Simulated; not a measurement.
## Charge state 0 of Sc_i (4-fold void) in ScF3 (Pm-3m)

Wanted: the geometry of Sc_i (4-fold void) at charge 0 in ScF3 (Pm-3m), and the states that it brings. We take a cell of 48 host atoms with 1 Sc put in.

Main program and level: unnamed code; plane-wave PAW DFT, LDA; relaxation and single points of a defect supercell.

## (1) The starting structure

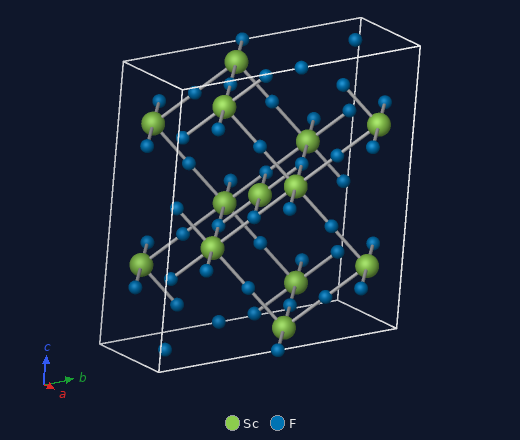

Start, viewed slightly off an axis; scandium green, fluorine blue. Bonds to atoms that aren't drawn are left out. Some periodic images of atoms are drawn too.

The cell holds 49 atoms: 13 Sc and 36 F. Cell: a = 8.884 Å, b = 8.884 Å, c = 11.238 Å, α = 71.6°, β = 71.6°, γ = 66.4°. It derives from ScF3 (space group Pm-3m). Nearest the centre at fractional (0.251, 0.749, 0.375): Sc49 at 0.00 Å, F20 at 1.98 Å, F11 at 1.98 Å, F9 at 1.99 Å, F21 at 1.99 Å, Sc5 at 2.80 Å, Sc3 at 2.81 Å, Sc6 at 2.81 Å.

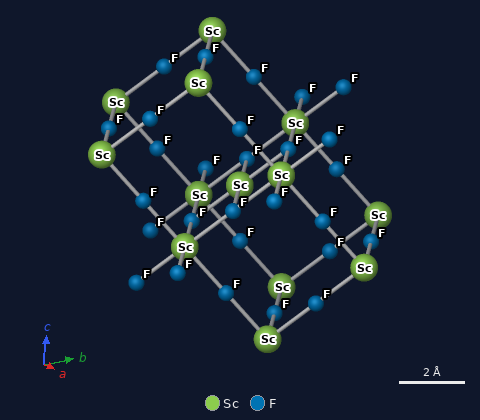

The atoms within 5 Å of the centre.

Known beforehand: the electronic dielectric constant, 2.28, and the static one, 7.95, computed on the host (DFPT, LDA).

The cell's shortest repeat is 8.9 Å.

Spin is on, and the cell's moment is fixed at 1 μB.

## (2) Relaxing the atoms, LDA

The atoms start from small random displacements. Forces are taken at one point at (¼, ¼, ¼). The electron count is odd, so at least one spin is unpaired; this run locks the moment at 1 μB.

Contents of q0_M1.relax/input.yaml:

```yaml
crystal:
  lattice:
    - [-2.80940476, 4.86603183, 6.88161698]
    - [5.61880952, 5.0e-08, 6.88161701]
    - [5.61880952, 9.73206357, -7.0e-08]
  atoms:
    - { symbol: Sc, position: [0.0, 0.0, 0.0] }
    - { symbol: Sc, position: [0.0, 0.33333333, 0.16666667] }
    - { symbol: Sc, position: [0.0, 0.66666667, 0.33333333] }
    - { symbol: Sc, position: [0.5, 0.16666667, 0.08333333] }
    - { symbol: Sc, position: [0.5, 0.5, 0.25] }
    - { symbol: Sc, position: [0.5, 0.83333333, 0.41666667] }
    - { symbol: F, position: [1.75e-06, 0.16666491, 0.08333421] }
    - { symbol: F, position: [1.75e-06, 0.49999825, 0.25000088] }
    - { symbol: F, position: [1.75e-06, 0.83333158, 0.41666754] }
    - { symbol: F, position: [0.50000175, 0.33333158, 0.16666754] }
    - { symbol: F, position: [0.50000175, 0.66666491, 0.33333421] }
    - { symbol: F, position: [0.50000175, 0.99999825, 8.8e-07] }
    - { symbol: F, position: [0.49999825, 1.75e-06, 0.25000088] }
    - { symbol: F, position: [0.49999825, 0.33333509, 0.41666754] }
    - { symbol: F, position: [0.49999825, 0.66666842, 0.08333421] }
    - { symbol: F, position: [0.99999825, 0.16666842, 0.33333421] }
    - { symbol: F, position: [0.99999825, 0.50000175, 8.8e-07] }
    - { symbol: F, position: [0.99999825, 0.83333509, 0.16666754] }
    - { symbol: F, position: [0.25, 0.25, 0.12499825] }
    - { symbol: F, position: [0.25, 0.58333333, 0.29166491] }
    - { symbol: F, position: [0.25, 0.91666667, 0.45833158] }
    - { symbol: F, position: [0.75, 0.08333333, 0.04166491] }
    - { symbol: F, position: [0.75, 0.41666667, 0.20833158] }
    - { symbol: F, position: [0.75, 0.75, 0.37499825] }
    - { symbol: Sc, position: [0.0, 0.0, 0.5] }
    - { symbol: Sc, position: [0.0, 0.33333333, 0.66666667] }
    - { symbol: Sc, position: [0.0, 0.66666667, 0.83333333] }
    - { symbol: Sc, position: [0.5, 0.16666667, 0.58333333] }
    - { symbol: Sc, position: [0.5, 0.5, 0.75] }
    - { symbol: Sc, position: [0.5, 0.83333333, 0.91666667] }
    - { symbol: F, position: [1.75e-06, 0.16666491, 0.58333421] }
    - { symbol: F, position: [1.75e-06, 0.49999825, 0.75000088] }
    - { symbol: F, position: [1.75e-06, 0.83333158, 0.91666754] }
    - { symbol: F, position: [0.50000175, 0.33333158, 0.66666754] }
    - { symbol: F, position: [0.50000175, 0.66666491, 0.83333421] }
    - { symbol: F, position: [0.50000175, 0.99999825, 0.50000088] }
    - { symbol: F, position: [0.49999825, 1.75e-06, 0.75000088] }
    - { symbol: F, position: [0.49999825, 0.33333509, 0.91666754] }
    - { symbol: F, position: [0.49999825, 0.66666842, 0.58333421] }
    - { symbol: F, position: [0.99999825, 0.16666842, 0.83333421] }
    - { symbol: F, position: [0.99999825, 0.50000175, 0.50000088] }
    - { symbol: F, position: [0.99999825, 0.83333509, 0.66666754] }
    - { symbol: F, position: [0.25, 0.25, 0.62499825] }
    - { symbol: F, position: [0.25, 0.58333333, 0.79166491] }
    - { symbol: F, position: [0.25, 0.91666667, 0.95833158] }
    - { symbol: F, position: [0.75, 0.08333333, 0.54166491] }
    - { symbol: F, position: [0.75, 0.41666667, 0.70833158] }
    - { symbol: F, position: [0.75, 0.75, 0.87499825] }
    - { symbol: Sc, position: [0.250965, 0.749035, 0.374517] }
  host:
    repeats: [1, 1, 2]
    atoms:
      - { symbol: Sc, position: [0.0, 0.0, 0.0] }
      - { symbol: Sc, position: [0.0, 0.33333333, 0.33333333] }
      # ... 22 more atoms of the perfect host
basis:
  ecutwfc: 420
  xc_grid: 2
hamiltonian:
  xc: lda
kpoints:
  mp_grid: { grid: [1, 1, 1], shift: [0.25, 0.25, 0.25] }
magnetization:
  spin_polarized: true
  initial_magnetization: 1
  spin_locking: { lock_magnetization: hard }
scf:
  occupations: { method: fixed }
  max_iter: 100
output:
  forces: true
  charged_corrections:
    epsilon: 2.28
    static_epsilon: 7.95
    defect_position: [0.250965, 0.749035, 0.374517]
relax:
  f_tol: 0.02
  max_steps: 80
  random_displacement: { seed: 2138 }
checkpoint:
  write: "../q0_M1.relax.run"
  compress: false
  write_wavefunctions: true
  write_every: 100000
```

On the command line:

```sh
$ dft run input.yaml --threads 4 --pin off --max-ram 6594MiB --backend cpu --events-out ev --progress --plain --runs-dir out
```

Numbers of over 12 decimals in the logs are rounded to 6 here.

Output:

```text
[... repeated set-up lines and file paths are left out, and long positions are rounded to six places ...]
Engine: dft, aarch64-unknown-linux-gnu
Pseudopotentials: kind: paw
Pseudopotential: Sc, paw, valence charge 11, recommended cutoff 420 eV (normal), Sc.paw
Pseudopotential: F, paw, valence charge 7, recommended cutoff 420 eV (normal), F.paw
Functional definition: SPW92
  exchange = slater_x
  correlation = pw_c
Crystal: 49 atoms, lattice volume = 752.610 Å³
Basis set: ecut = 420 eV, 14745 PW (Γ), exchange–correlation on 120×120×160 points (8 copies of the dense FFT grid, shifted against one another)
Bands: 247, of which v1, the nominal top of the filled ones, is band 198 counted from 1 (197 counted from 0)
Symmetry: 1 space group operations
k-points: 1
Non-local potential: Sc, projectors of the file, l = 0: 3, l = 1: 2, l = 2: 3, l = 3: 1
Non-local potential: F, projectors of the file, l = 0: 2, l = 1: 2, l = 2: 1
PAW form: soft (Blöchl's): semilocal exchange-correlation on the pseudo side does not see the compensation charge
PAW frozen core: Sc, regenerated for the run's functional, and the local potential with it (the file was generated under x = pbe(κ = 0.804, μ = 0.219515), c = pbe(β = 0.066725))
PAW frozen core: F, regenerated for the run's functional, and the local potential with it (the file was generated under x = pbe(κ = 0.804, μ = 0.219515), c = pbe(β = 0.066725))
PAW one-centre angular grid: Sc, 590 points (default); XC on 64 Gauss nodes
PAW one-centre angular grid: F, 110 points (default); XC on 64 Gauss nodes
Initial density: superposition of atomic densities (chi_scale 0.1, normalization cell, long waves kept (reshape's long-wave potential 0.71 eV rms))
Starting moments: Σ|m| = 1 μB on 49 of 49 sites
Initial wavefunctions: pseudopotential atomic-orbital guess
Functional: x = slater, c = lda
SCF iter   1: F=—  HF=-55869.849976 eV  |F-HF|=—  |Δ(HF+E_count)|=         —  Δρ=1.05e-1 (↑1.02e-1 ↓1.05e-1)  dr2=6.38e2  dr2_m=2.02e-1  M=1.000 μB ∫|m|=1.082 μB  β_m=0.30  ethr=3.10e-3  ⟨swp⟩=4.0  Hψ=1488  notcnv=0  defer=50
preconditioner: auto → Resta (q_TF=auto, 2.450 Å⁻¹)  ε∞=6.1  [insulator: Δε(μ)=0.061 eV  Ē_g=10.240 eV  n_scr=198 (ndim 8)  ℏωp=23.1 eV  f_vac=0.159  ε∞_Penn≈6.1]
spin=Collinear: Resta preconditioning applied to the charge; magnetization (m = ρ↑ − ρ↓) channel mixes plain (no charge-response kernel on spin).
SCF iter   2: F=—  HF=-55830.848045 eV  |F-HF|=—  |Δ(HF+E_count)|=    3.90e1  Δρ=3.38e-2 (↑3.38e-2 ↓3.34e-2)  dr2=4.35e1  dr2_m=8.59e-2  M=1.000 μB ∫|m|=1.048 μB  β_m=0.28  ethr=3.10e-3  ⟨swp⟩=3.0  Hψ=1174  notcnv=0  defer=88
SCF iter   3: F=—  HF=-55823.437245 eV  |F-HF|=—  |Δ(HF+E_count)|=    7.41e0  Δρ=2.11e-2 (↑2.11e-2 ↓2.09e-2)  dr2=2.03e1  dr2_m=4.83e-2  M=1.000 μB ∫|m|=1.045 μB  β_m=0.62  ethr=3.10e-3  ⟨swp⟩=2.0  Hψ=907  notcnv=0  defer=91
SCF iter   4: F=—  HF=-55820.075964 eV  |F-HF|=—  |Δ(HF+E_count)|=    3.36e0  Δρ=1.74e-2 (↑1.74e-2 ↓9.72e-3)  dr2=9.55e0  dr2_m=3.02e-1  M=1.000 μB ∫|m|=1.070 μB  β_m=0.57  ethr=3.10e-3  ⟨swp⟩=4.0  Hψ=945  notcnv=0  defer=94
SCF iter   5: F=—  HF=-55818.954410 eV  |F-HF|=—  |Δ(HF+E_count)|=    1.12e0  Δρ=9.48e-3 (↑9.48e-3 ↓5.66e-3)  dr2=3.54e0  dr2_m=8.36e-2  M=1.000 μB ∫|m|=1.075 μB  β_m=0.75  ethr=2.42e-3  ⟨swp⟩=2.5  Hψ=547  notcnv=0  defer=92
SCF iter   6: F=—  HF=-55818.496398 eV  |F-HF|=—  |Δ(HF+E_count)|=   4.58e-1  Δρ=3.82e-3 (↑3.72e-3 ↓3.82e-3)  dr2=1.09e0  dr2_m=1.76e-3  M=1.000 μB ∫|m|=1.111 μB  β_m=0.72  ethr=8.97e-4  ⟨swp⟩=3.0  Hψ=871  notcnv=0  defer=95
SCF iter   7: F=—  HF=-55818.356765 eV  |F-HF|=—  |Δ(HF+E_count)|=   1.40e-1  Δρ=2.96e-3 (↑2.12e-3 ↓2.96e-3)  dr2=4.18e-1  dr2_m=3.44e-3  M=1.000 μB ∫|m|=1.103 μB  β_m=0.75  ethr=2.77e-4  ⟨swp⟩=2.5  Hψ=607  notcnv=0  defer=93
SCF iter   8: F=—  HF=-55818.335020 eV  |F-HF|=—  |Δ(HF+E_count)|=   2.17e-2  Δρ=1.61e-3 (↑1.30e-3 ↓1.61e-3)  dr2=1.83e-1  dr2_m=4.49e-4  M=1.000 μB ∫|m|=1.098 μB  β_m=0.81  ethr=1.06e-4  ⟨swp⟩=2.5  Hψ=628  notcnv=0  defer=95
SCF iter   9: F=—  HF=-55818.322053 eV  |F-HF|=—  |Δ(HF+E_count)|=   1.30e-2  Δρ=7.58e-4 (↑7.58e-4 ↓7.55e-4)  dr2=4.15e-2  dr2_m=9.86e-5  M=1.000 μB ∫|m|=1.080 μB  β_m=0.74  ethr=4.64e-5  ⟨swp⟩=2.5  Hψ=739  notcnv=0  defer=94
SCF iter  10: F=—  HF=-55818.314528 eV  |F-HF|=—  |Δ(HF+E_count)|=   7.52e-3  Δρ=2.81e-4 (↑2.81e-4 ↓2.45e-4)  dr2=4.51e-3  dr2_m=5.35e-5  M=1.000 μB ∫|m|=1.073 μB  β_m=0.82  ethr=1.05e-5  ⟨swp⟩=3.5  Hψ=781  notcnv=0  defer=95
SCF iter  11: F=—  HF=-55818.315038 eV  |F-HF|=—  |Δ(HF+E_count)|=   5.09e-4  Δρ=1.78e-4 (↑1.78e-4 ↓1.48e-4)  dr2=1.19e-3  dr2_m=1.13e-5  M=1.000 μB ∫|m|=1.072 μB  β_m=0.79  ethr=1.14e-6  ⟨swp⟩=2.5  Hψ=799  notcnv=0  defer=95
SCF iter  12: F=—  HF=-55818.314879 eV  |F-HF|=—  |Δ(HF+E_count)|=   1.59e-4  Δρ=9.26e-5 (↑9.20e-5 ↓9.26e-5)  dr2=2.42e-4  dr2_m=1.53e-6  M=1.000 μB ∫|m|=1.071 μB  β_m=0.72  ethr=3.03e-7  ⟨swp⟩=3.0  Hψ=716  notcnv=0  defer=95
SCF iter  13: F=—  HF=-55818.314859 eV  |F-HF|=—  |Δ(HF+E_count)|=   2.04e-5  Δρ=3.31e-5 (↑3.17e-5 ↓3.31e-5)  dr2=3.61e-5  dr2_m=5.91e-7  M=1.000 μB ∫|m|=1.071 μB  β_m=0.73  ethr=6.14e-8  ⟨swp⟩=3.0  Hψ=706  notcnv=0  defer=95
SCF iter  14: F=—  HF=-55818.314875 eV  |F-HF|=—  |Δ(HF+E_count)|=   1.61e-5  Δρ=1.70e-5 (↑1.70e-5 ↓1.50e-5)  dr2=9.02e-6  dr2_m=9.57e-8  M=1.000 μB ∫|m|=1.072 μB  β_m=0.72  ethr=2.53e-9  ⟨swp⟩=4.5  Hψ=1219  notcnv=0
SCF iter  15: F=-55818.314878 eV  HF=-55818.314879 eV  |F-HF|=2.80e-7  |Δ(HF+E_count)|=   3.72e-6  Δρ=6.80e-6 (↑6.35e-6 ↓6.80e-6)  dr2=2.26e-6  dr2_m=1.29e-8  M=1.000 μB ∫|m|=1.072 μB  ethr=2.28e-9  ⟨swp⟩=4.0  Hψ=1206  notcnv=0
SCF 1 converged in 15 iterations: F = -55818.314878 eV  dr2 = 2.26e-6
  greatest PAW one-centre occupation: 0.998 electrons in one spin orbital (limit 2), on the Sc atom at site 27 (counted from 0), in its partial waves of l = 0
relax step   1: F+E_penalty+E_count = -55818.31487845 eV  Δ(F+E_penalty+E_count) = +0.000e0 eV  max|allowed force component| = 2.237e0 eV/Å  Δτ_max = 0.0000 Å  (15 SCF iters, dr2 threshold 1.00e-5 eV, accepted)
[... the SCF cycles and remarks between the steps are left out from here to the last step ...]
relax step   2: F+E_penalty+E_count = -55819.47127057 eV  Δ(F+E_penalty+E_count) = -1.156e0 eV  max|allowed force component| = 1.102e0 eV/Å  Δτ_max = 0.0847 Å  (6 SCF iters, dr2 threshold 1.00e-4 eV, accepted)
relax step   3: F+E_penalty+E_count = -55819.89659668 eV  Δ(F+E_penalty+E_count) = -4.253e-1 eV  max|allowed force component| = 3.711e-1 eV/Å  Δτ_max = 0.2000 Å  (7 SCF iters, dr2 threshold 7.59e-5 eV, accepted)
[...]
SCF iter   2: F=—  HF=-55820.155937 eV  |F-HF|=—  |Δ(HF+E_count)|=   1.40e-3  Δρ=4.33e-4 (↑4.33e-4 ↓3.05e-4)  dr2=3.01e-3  dr2_m=1.72e-4  M=1.000 μB ∫|m|=1.098 μB  β_m=0.42  ethr=2.21e-6  ⟨swp⟩=2.0  Hψ=829  notcnv=0  defer=95
SCF iter   3: F=—  HF=-55820.155818 eV  |F-HF|=—  |Δ(HF+E_count)|=   1.19e-4  Δρ=9.02e-4 (↑9.02e-4 ↓2.12e-4)  dr2=2.08e-2  dr2_m=1.12e-3  M=1.000 μB ∫|m|=1.097 μB  β_m=0.31  ethr=7.62e-7  ⟨swp⟩=2.0  Hψ=713  notcnv=0  defer=95  recentre
SCF iter   4: F=—  HF=-55820.155488 eV  |F-HF|=—  |Δ(HF+E_count)|=   3.30e-4  Δρ=5.98e-4 (↑5.98e-4 ↓1.22e-4)  dr2=7.99e-3  dr2_m=5.54e-4  M=1.000 μB ∫|m|=1.099 μB  β_m=0.26  ethr=7.62e-7  ⟨swp⟩=2.5  Hψ=781  notcnv=0  defer=93
SCF iter   5: F=—  HF=-55820.155236 eV  |F-HF|=—  |Δ(HF+E_count)|=   2.52e-4  Δρ=8.28e-5 (↑8.28e-5 ↓5.70e-5)  dr2=1.14e-4  dr2_m=9.07e-6  M=1.000 μB ∫|m|=1.098 μB  β_m=0.40  ethr=7.62e-7  ⟨swp⟩=2.0  Hψ=705  notcnv=0  defer=89
SCF iter   6: F=—  HF=-55820.155205 eV  |F-HF|=—  |Δ(HF+E_count)|=   3.11e-5  Δρ=2.84e-5 (↑2.84e-5 ↓2.58e-5)  dr2=2.25e-5  dr2_m=6.70e-7  M=1.000 μB ∫|m|=1.098 μB  β_m=0.40  ethr=2.89e-8  ⟨swp⟩=2.0  Hψ=779  notcnv=0  defer=86
SCF iter   7: F=—  HF=-55820.156380 eV  |F-HF|=—  |Δ(HF+E_count)|=   1.18e-3  Δρ=1.14e-5 (↑1.14e-5 ↓1.08e-5)  dr2=3.55e-6  dr2_m=2.10e-7  M=1.000 μB ∫|m|=1.098 μB  β_m=0.41  ethr=5.70e-9  ⟨swp⟩=2.5  Hψ=824  notcnv=0  defer=86
SCF iter   8: F=—  HF=-55820.156380 eV  |F-HF|=—  |Δ(HF+E_count)|=   3.46e-8  Δρ=7.71e-6 (↑7.71e-6 ↓5.31e-6)  dr2=1.21e-6  dr2_m=1.29e-7  M=1.000 μB ∫|m|=1.098 μB  β_m=0.54  ethr=8.99e-10  ⟨swp⟩=2.5  Hψ=706  notcnv=0  defer=86
SCF iter   9: F=—  HF=-55820.156380 eV  |F-HF|=—  |Δ(HF+E_count)|=   1.80e-7  Δρ=6.31e-6 (↑6.31e-6 ↓3.09e-6)  dr2=8.07e-7  dr2_m=8.32e-8  M=1.000 μB ∫|m|=1.098 μB  β_m=0.51  ethr=3.07e-10  ⟨swp⟩=2.5  Hψ=743  notcnv=0  defer=86
SCF iter  10: F=—  HF=-55820.156380 eV  |F-HF|=—  |Δ(HF+E_count)|=   3.51e-8  Δρ=4.56e-6 (↑4.56e-6 ↓1.03e-6)  dr2=3.99e-7  dr2_m=4.05e-8  M=1.000 μB ∫|m|=1.098 μB  β_m=0.59  ethr=2.04e-10  ⟨swp⟩=2.0  Hψ=519  notcnv=0  defer=86
iter 11 did not close the SCF: its close was put off for a magnetic moment that had not settled (scf_convergence_deferred on its scf_iter line)
SCF iter  11: F=-55820.156380 eV  HF=-55820.156380 eV  |F-HF|=5.03e-8  |Δ(HF+E_count)|=   1.07e-8  Δρ=2.07e-6 (↑2.07e-6 ↓6.94e-7)  dr2=7.13e-8  dr2_m=9.19e-9  M=1.000 μB ∫|m|=1.098 μB  β_m=0.62  ethr=2.53e-11  ⟨swp⟩=2.5  Hψ=1207  notcnv=0
iter 12 did not close the SCF: its close was put off for a magnetic moment that had not settled (scf_convergence_deferred on its scf_iter line)
SCF iter  12: F=-55820.156380 eV  HF=-55820.156380 eV  |F-HF|=9.84e-9  |Δ(HF+E_count)|=   4.01e-9  Δρ=7.05e-7 (↑7.05e-7 ↓5.07e-7)  dr2=1.26e-8  dr2_m=1.02e-9  M=1.000 μB ∫|m|=1.098 μB  β_m=0.54  ethr=1.80e-11  ⟨swp⟩=1.5  Hψ=1125  notcnv=0
iter 13 did not close the SCF: its close was put off for a magnetic moment that had not settled (scf_convergence_deferred on its scf_iter line)
SCF iter  13: F=-55820.156380 eV  HF=-55820.156380 eV  |F-HF|=1.64e-8  |Δ(HF+E_count)|=  8.00e-11  Δρ=1.00e-6 (↑1.00e-6 ↓2.06e-7)  dr2=2.01e-8  dr2_m=1.86e-9  M=1.000 μB ∫|m|=1.098 μB  β_m=0.52  ethr=3.19e-12  ⟨swp⟩=1.0  Hψ=1132  notcnv=0
SCF iter  14: F=-55820.156380 eV  HF=-55820.156380 eV  |F-HF|=2.22e-9  |Δ(HF+E_count)|=  1.38e-10  Δρ=3.67e-7 (↑3.67e-7 ↓1.36e-7)  dr2=2.86e-9  dr2_m=2.31e-10  M=1.000 μB ∫|m|=1.098 μB  ethr=3.19e-12  ⟨swp⟩=1.0  Hψ=914  notcnv=0
SCF 25 converged in 14 iterations: F = -55820.156380 eV  dr2 = 2.86e-9
relax step  25: F+E_penalty+E_count = -55820.15637995 eV  Δ(F+E_penalty+E_count) = -5.227e-4 eV  max|allowed force component| = 1.194e-2 eV/Å  Δτ_max = 0.0105 Å  (14 SCF iters, accepted)
NSCF: frozen V_eff on 1 k-points
the band table was solved once a step of the walk had ended and its energy, with any forces and stress, was formed, with the checks that follow a solve (2077 applications of the Hamiltonian). They found nothing against the state; [...]
SCF converged after 14 iterations
Stability checked in part: among states of this total moment the steps that led to this state did not find it unstable. No probe was made; neither looks for a lower state of another moment (fixed_total_moment; see scf.lower_state_search)
Magnetization: 1.0000 μB (198.0000 up, 197.0000 down)
Absolute magnetization: 1.0950 μB (∫|ρ↑−ρ↓|, with the PAW one-centre terms)
Spin contamination: 0.0029 ħ² per cell (⟨S²⟩ above its minimum at these occupations)
Per-site moments (μB) at R_I (Å): [(0.036672, 0.815402), (0.027598, 0.814798), (0.023275, 0.810580), [... 46 left out ...]
Free energy (F): -55820.156380 eV
Harris-Foulkes:  -55820.156380 eV  (|F-HF|=2.22e-9)
Internal energy: -55820.156380 eV  (E = F + TS)
E sigma→0 (E₀):  -55820.156380 eV
Fermi energy:    6.782388 (↑ 6.782388, ↓ 6.505703) eV
--- Per-component energies (eV) ---
  E_band       = -4667.871048
  E_kinetic    = 10820.602256
  E_local      = -41004.767997  (includes V_loc(G=0)·N_el)
  E_nonlocal   = 3800.536294
  E_hartree    = 15477.330524
  E_xc         = -4162.419358
  E_vxc        = -5324.520941  (∫ρ·V_xc dr)
  E_paw        = -18569.837771  (= ΣΔE_a)
  E_vpaw       = -3914.454850  (= ΣTr[D̂ρ^β])
  E_aug_tail   = 0.073260  (compensation charges beyond the density's cutoff)
  E_ewald      = -22189.714647
  E_core_change = 8.041058  (= ΣΔE_core)
  E_smearing   = -0.000000  (= −TS)
  E_closure    = -0.000000  (closes the sum)
  Σ components = -55820.156380   (vs F -55820.156380, Δ=0.00e0)
--- Forces (eV/Å), atoms counted from 1 ---
  atom   1  Sc     0.00231220    -0.00039885    -0.00339027
  atom   2  Sc     0.00462857     0.00373948     0.00423122
  atom   3  Sc     0.00469055    -0.00380745    -0.00421338
  [... 1 atom left out ...]
  atom   5  Sc    -0.00209826     0.00571623    -0.00112410
  atom   6  Sc    -0.00575658     0.00139628     0.00226814
  [... 2 atoms left out ...]
  atom   9  F     -0.00149639     0.00057493     0.00227924
  [... 1 atom left out ...]
  atom  11  F      0.00222730    -0.00222429    -0.00408673
  [... 3 atoms left out ...]
  atom  15  F     -0.00030250    -0.00202359    -0.00143011
  [... 4 atoms left out ...]
  atom  20  F      0.00566079     0.01193766     0.00048427
  atom  21  F     -0.00370934     0.00121677    -0.00327288
  [... 3 atoms left out ...]
  atom  25  Sc     0.00280898     0.00208215     0.00207128
  [... 23 atoms left out ...]
  atom  49  Sc     0.00703547     0.00012544     0.00080308
  max |Σ_I F_I| component: 1.67e-5 eV/Å
--- Band table (eV) ---
  k-point 0 ↑: bands = ["-44.8759", "-44.8446", "-44.7500", "-44.7477", [... 239 left out ...] "9.0988", "9.1831", "9.2133", "9.2879"]
  k-point 0 ↓: bands = ["-44.8172", "-44.7727", "-44.6973", "-44.6919", [... 239 left out ...] "9.1321", "9.2167", "9.2486", "9.3246"]
--- Relaxed structure (25 steps of the walk, 23 accepted, 0 SCFs on fresh bases) ---
  F+E_penalty+E_count = -55820.15637995 eV   max|allowed force component| = 1.194e-2 eV/Å
  atoms:
    - { symbol: Sc, position: [0.002265, 0.007730, -0.006943] }
    - { symbol: Sc, position: [0.005979, 0.329686, 0.166496] }
    - { symbol: Sc, position: [-0.001667, 0.672052, 0.321639] }
    [... 1 atom left out ...]
    - { symbol: Sc, position: [0.509886, 0.494900, 0.239723] }
    - { symbol: Sc, position: [0.502227, 0.838029, 0.417027] }
    [... 2 atoms left out ...]
    - { symbol: F, position: [-0.009109, 0.830573, 0.426706] }
    [... 1 atom left out ...]
    - { symbol: F, position: [0.489545, 0.669233, 0.334998] }
    [... 3 atoms left out ...]
    - { symbol: F, position: [0.514409, 0.664793, 0.077040] }
    [... 4 atoms left out ...]
    - { symbol: F, position: [0.256166, 0.587000, 0.261304] }
    - { symbol: F, position: [0.245529, 0.879494, 0.458901] }
    [... 3 atoms left out ...]
    - { symbol: Sc, position: [-0.010837, 0.011237, 0.501027] }
    [... 23 atoms left out ...]
    - { symbol: Sc, position: [0.241659, 0.644807, 0.435470] }
```

It took 10 min on 4 threads of Arm Neoverse V2, shared host; peak memory 2.1 GiB.

[end of part 1 of 2]

[Logs are printed without paths, hosts, clocks, repeated set-up lines and the standing remarks that a program may print on its own settings, such as how far it seeks lower states.]

[Hosts, paths, dates, database ids (printed as entryN), source tags and the programs' standing remarks are cut or masked in the printed files.]

[A defect's name tells the site on which it was built; relaxed atoms can leave that site.]

[For some hosts the program warned that the k-mesh of the response run may be too coarse for force constants and the static dielectric constant; such warnings are not shown here.]
